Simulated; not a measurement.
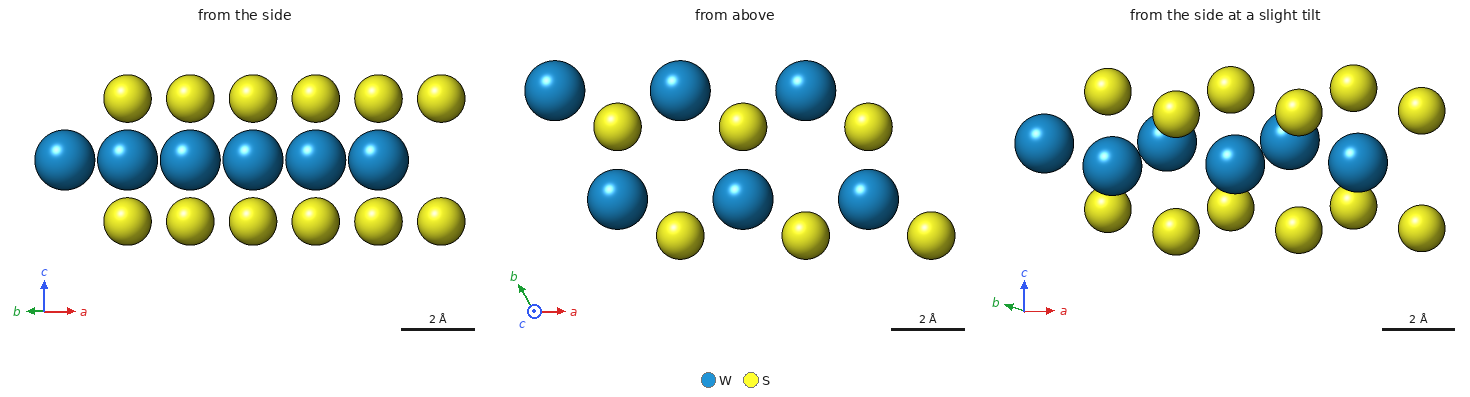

A spheres-only picture of a periodic sheet, seen from the side, from above and from the side at a slight tilt. The surface normal points up in side views; the vacuum is left out. 3×2 cells are drawn in the plane, with atoms at the edges repeated.

The cell holds 1 W, 2 S.

Question: Give the termination of both faces.

Answer: The top face ends in S, the bottom face in S. The two faces are alike.

Question: What height do the atoms span?

Answer: About 3.4 Å from the lowest to the highest atom.

Question: Give the sequence of planes from the top.

Answer: Three planes: S / W / S.

The structure was taken from a structure listed in the Materials Project. The cell was then strained or its atoms displaced on purpose. A calculation with the program used it as input.

At this level of theory the run's own cell isn't at rest (stretched, at -9 GPa and forces up to 3.2 eV/Å), so its distances can differ from those at equilibrium, the more so the softer the solid.

The LDA single point behind this (3 atoms in its input) took 9.6 s on one thread of Intel Xeon at 2.7 GHz, with a peak memory of 0.42 GiB. Command: `dft run input.yaml --threads 1 --pin off --max-ram 2560MiB --backend cpu --events-out ev --progress --plain --runs-dir out`. The host was shared, and the program was a development build.
